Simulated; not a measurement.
# Li_i in Li₂CdCl₄: formation energy and charge states

A Li interstitial, placed in a void with 7 neighbours (Li_i) in Li₂CdCl₄ (Imma), in a supercell of 56 atoms. The energies are PBEsol results of an electronic-structure code. Formation energies are given with chemical potentials of the pure elements. For Li this is the Li-rich limit, where the defect costs the least; other conditions shift all charge states alike. Each straight piece belongs to one charge state, whose charge is the slope; dots mark the transition levels.

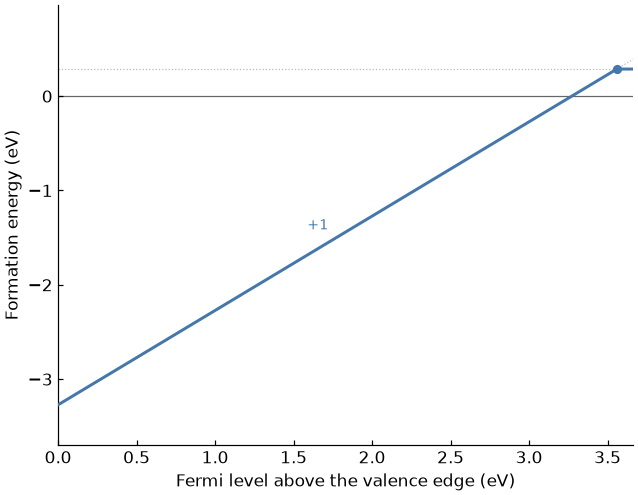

As the Fermi level rises through the gap, the lowest state goes +1 → 0. The transition level is ε(+1/0) = 3.56 eV, counted from the valence edge. ε(+1/0) lies so close to a band edge that a cell of 56 atoms can't tell it from a shallow level. The formation energy is negative below about 3.3 eV; the crystal would take up the defect until the Fermi level leaves that range.

| charge state | formation energy at the valence edge (eV) | at the conduction edge (eV) |
| --- | --- | --- |
| +1 | −3.27 | 0.39 |
| 0 | 0.29 | 0.29 |

Charge states from +1 to −1 were run. In charge state −1 carriers would sit in a band of the host, so it is left out. Only this site was run; in some charge states another one may be lower. Charged states carry corrections for the periodic images and the potential's zero, of up to 0.29 eV. PBEsol gives a gap of 3.66 eV, probably less than the measured one, and it can misplace deep levels by an eV or more. Whether Li₂CdCl₄ takes this structure at room conditions isn't tested here.

Values given without a source come from calculations.

Measured cost of this study's runs, whether or not they are used above, all on 4 threads of Arm Neoverse V2, shared host:

| run | level | formula | atoms | charge | k-mesh | cutoff | runs | wall time |
| --- | --- | --- | --- | --- | --- | --- | --- | --- |
| relaxation of atoms | PBEsol | Li17Cd8Cl32 | 57 | -1 | 1×1×1 | 420 eV | 1 | 86 s |
| relaxation of atoms | PBEsol, spin-polarised | Li17Cd8Cl32 | 57 | 0 | 1×1×1 | 420 eV | 1 | 4.5 min |
| relaxation of atoms | PBEsol | Li17Cd8Cl32 | 57 | +1 | 1×1×1 | 420 eV | 1 | 66 s |
| relaxation of atoms | PBEsol, spin-polarised | Li17Cd8Cl32 | 57 | -1 | 1×1×1 | 420 eV | 1 | 2.7 min |
| relaxation of atoms | PBEsol | Li2CdCl4 | 56 | 0 | 1×1×1 | 420 eV | 1 | 20 s |
| SCF and bands | PBEsol | Li2CdCl4 | 14 | 0 | 5×5×5 | 420 eV | 2 | 21 to 23 s each |
| SCF, from a saved state | PBEsol | Li17Cd8Cl32 | 57 | -1 | 2×2×2 | 420 eV | 1 | 96 s |
| SCF, from a saved state | PBEsol, spin-polarised | Li17Cd8Cl32 | 57 | 0 | 2×2×2 | 420 eV | 3 | 3.3 to 3.4 min each |
| SCF and fields at the nuclei, from a saved state | PBEsol, spin-polarised | Li17Cd8Cl32 | 57 | 0 | 2×2×2 | 420 eV | 1 | 4.1 min |
| SCF, from a saved state | PBEsol | Li17Cd8Cl32 | 57 | +1 | 2×2×2 | 420 eV | 1 | 87 s |
| SCF and fields at the nuclei, from a saved state | PBEsol, spin-polarised | Li17Cd8Cl32 | 57 | -1 | 2×2×2 | 420 eV | 1 | 4.1 min |
| SCF | PBEsol | Li2CdCl4 | 56 | 0 | 2×2×2 | 420 eV | 1 | 66 s |
| place-levels (post-processing) | PBEsol | Li17Cd8Cl32 | 57 | 0 | – | – | 1 | 0.39 s |

Each time is that of one step. Some steps read the files of earlier runs, which need not all be listed here.
